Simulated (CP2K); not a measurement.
# GFN2-xTB run of C2H6O (dimethyl ether)

What is the energy change on altering one bond length of C2H6O (dimethyl ether) at GFN2-xTB? 

The calculation is run with CP2K 2026.2.

**The experiment to reproduce.**

From NIST CCCBDB, for the gas: dipole moment 1.3 D.

How close the calculation comes is told at the end.

### Step 1. The molecule

C2H6O: 9 atoms, total charge 0, spin state singlet. SMILES: `COC`. Geometry: relaxed at PBE0-D4/def2-TZVP.

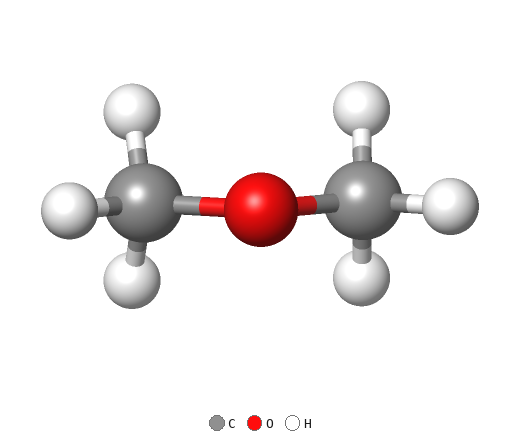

Viewed from a chosen angle; carbon grey, oxygen red, hydrogen white.

### Step 2. A single-point energy at GFN2-xTB

Input file gas.inp:

```
&GLOBAL
    PROJECT_NAME gas
    RUN_TYPE ENERGY
    PRINT_LEVEL MEDIUM
&END

&FORCE_EVAL
    METHOD QS
    &DFT
        # Quickstep
        &QS
            METHOD XTB
            EPS_DEFAULT 1.0E-10
            &XTB
                GFN_TYPE TBLITE
                &TBLITE
                    METHOD GFN2
                &END
                CHECK_ATOMIC_CHARGES F
            &END
        &END
        &POISSON
            PERIODIC NONE
            POISSON_SOLVER ANALYTIC
        &END
        # self-consistent field
        &SCF
            SCF_GUESS ATOMIC
            EPS_SCF 1.0E-07
            MAX_SCF 150
            ADDED_MOS 2
            &DIAGONALIZATION
                ALGORITHM STANDARD
            &END
            &MIXING
                METHOD DIRECT_P_MIXING
                ALPHA 0.4
            &END
            &SMEAR ON
                METHOD FERMI_DIRAC
                ELECTRONIC_TEMPERATURE [K] 300
            &END
        &END
        # extra output
        &PRINT
            &MOMENTS
                PERIODIC F
                REFERENCE COM
                MAX_MOMENT 1
            &END
            &MO ON
                ENERGIES T
                OCCUPATION_NUMBERS T
                NDIGITS 6
                &EACH
                    QS_SCF 0
                &END
                ADD_LAST NUMERIC
            &END
            &HIRSHFELD OFF
            &END
        &END
    &END
    # atoms, cell and kinds
    &SUBSYS
        &CELL
            ABC 18.7 19.2 19.1
            PERIODIC NONE
        &END
        &COORD
            UNIT bohr
            C     -0.7808159     1.6491073    -1.2194970
            O      1.0646339    -0.2415637    -1.1262390
            C      0.9052733    -1.6773398     1.0878397
            H     -2.6978675     0.8484870    -1.1682098
            H     -0.5350382     2.6779687    -2.9876381
            H     -0.5913520     2.9802682     0.3650573
            H     -0.9325609    -2.6342782     1.2470492
            H      2.3941318    -3.1000390     1.0206222
            H      1.1735955    -0.5026294     2.7809966
        &END
        &TOPOLOGY
            &CENTER_COORDINATES
            &END
        &END
    &END
&END
```

Launch:

```bash
$ OMP_NUM_THREADS=1 cp2k.psmp gas.inp > gas.out
```

What it wrote, shortened:

```text
CP2K| version string:                                       CP2K version 2026.2
[...]
 GLOBAL| Method name                                                        CP2K
[...]
 GLOBAL| Run type                                                         ENERGY
[...]
                             - Atoms:                                          9
[...]
                             - Spherical basis functions:                     18
[...]
 Number of electrons:                                                         20
[...]
  *** SCF run converged in    11 steps ***
[...]
  Fermi energy:                                                 0.02561209283737
[...]
 TB_DIPOLE| Moment [Debye]         -0.74857987       0.16984396       0.79186042
 TB_DIPOLE| Derivative [a.u.]       0.00000000       0.00000000       0.00000000
[...]
 ENERGY| Total FORCE_EVAL ( QS ) energy [hartree]            -11.388409274498697
[...]
```

Wall time 0.88 s (1 thread of Intel Xeon 6975P-C (Granite Rapids), shared host); peak memory 0.19 GiB.

### Step 3. The distorted shape at the same level

Input file run.inp:

```
&GLOBAL
  PROJECT_NAME run
  RUN_TYPE ENERGY
  PRINT_LEVEL MEDIUM
&END GLOBAL

&FORCE_EVAL
  METHOD QUICKSTEP
  &DFT
    &QS
      METHOD XTB
      EPS_DEFAULT 1.0E-10
      &XTB
        GFN_TYPE TBLITE
        &TBLITE
          METHOD GFN2
        &END TBLITE
        CHECK_ATOMIC_CHARGES F
      &END XTB
    &END QS
    &POISSON
      PERIODIC NONE
      POISSON_SOLVER ANALYTIC
    &END POISSON
    ! SCF settings
    &SCF
      SCF_GUESS ATOMIC
      EPS_SCF 1.0E-07
      MAX_SCF 150
      ADDED_MOS 2
      &DIAGONALIZATION
        ALGORITHM STANDARD
      &END DIAGONALIZATION
      &MIXING
        METHOD DIRECT_P_MIXING
        ALPHA 0.4
      &END MIXING
      &SMEAR ON
        METHOD FERMI_DIRAC
        ELECTRONIC_TEMPERATURE [K] 300
      &END SMEAR
    &END SCF
    &PRINT
      &MOMENTS
        PERIODIC F
        REFERENCE COM
        MAX_MOMENT 1
      &END MOMENTS
      &MO ON
        ENERGIES T
        OCCUPATION_NUMBERS T
        NDIGITS 6
        &EACH
          QS_SCF 0
        &END EACH
        ADD_LAST NUMERIC
      &END MO
      &HIRSHFELD OFF
      &END HIRSHFELD
    &END PRINT
  &END DFT
  ! atoms, cell and kinds
  &SUBSYS
    ! vacuum box
    &CELL
      ABC 18.7 19.8 19.1
      PERIODIC NONE
    &END CELL
    &COORD
      UNIT bohr
      C     -0.9323909     0.5841484    -2.4871763
      O      0.9130590    -1.3065226    -2.3939183
      C      0.7536984    -2.7422987    -0.1798396
      H     -2.8494424    -0.2164719    -2.4358891
      H     -0.6866131     1.6130097    -4.2553174
      H     -0.5913520     2.9802682     0.3650573
      H     -1.0841359    -3.6992372    -0.0206301
      H      2.2425569    -4.1649980    -0.2470571
      H      1.0220206    -1.5675883     1.5133172
    &END COORD
    &TOPOLOGY
      &CENTER_COORDINATES
      &END CENTER_COORDINATES
    &END TOPOLOGY
  &END SUBSYS
&END FORCE_EVAL
```

Launch:

```bash
$ OMP_NUM_THREADS=1 cp2k.psmp run.inp > run.out
```

What it wrote, shortened:

```text
CP2K| version string:                                       CP2K version 2026.2
[...]
 GLOBAL| Method name                                                        CP2K
[...]
 GLOBAL| Run type                                                         ENERGY
[...]
                             - Atoms:                                          9
[...]
                             - Spherical basis functions:                     18
[...]
 Number of electrons:                                                         20
[...]
  *** SCF run converged in    16 steps ***
[...]
  Fermi energy:                                                -0.31482437654017
[...]
 TB_DIPOLE| Moment [Debye]         -0.57321881      -1.24829051       0.05018420
 TB_DIPOLE| Derivative [a.u.]       0.00000000       0.00000000       0.00000000
[...]
 ENERGY| Total FORCE_EVAL ( QS ) energy [hartree]            -11.282196237856255
[...]
```

It took 0.9 s on 1 thread of Intel Xeon 6975P-C (Granite Rapids), shared host; peak memory 0.19 GiB.

### Step 4. Outcome

At GFN2-xTB:

```
                                                         quantity         value
                                        first shape: total energy  -11.38841 Eh
           first shape: dipole moment (from atomic charges alone)        1.10 D
                                         first shape: HOMO energy     -10.92 eV
                                         first shape: LUMO energy       1.59 eV
                                       first shape: HOMO–LUMO gap      12.51 eV
                                   first shape: dispersion energy  -7.42 kJ/mol
                                    distorted shape: total energy  -11.28220 Eh
       distorted shape: dipole moment (from atomic charges alone)        1.37 D
                                     distorted shape: HOMO energy     -10.62 eV
                                     distorted shape: LUMO energy      -7.67 eV
                                   distorted shape: HOMO–LUMO gap       2.95 eV
                               distorted shape: dispersion energy  -8.95 kJ/mol
energy change with the C1–H6 bond stretched from 1.100 to 1.980 Å      2.890 eV
```

What this shows: One bond (distorted shape) is far stretched, which a spin-restricted single reference describes badly. With the C1–H6 bond stretched from 1.100 to 1.980 Å the energy rises by 2.89 eV (67 kcal/mol). The first shape isn't relaxed at this level, so the change isn't measured from a minimum. A restricted reference can't describe the breaking bond well at this length. Experiment gives 1.30 D for the dipole moment (NIST CCCBDB), so the computed value is 0.20 D (15 %) too low.
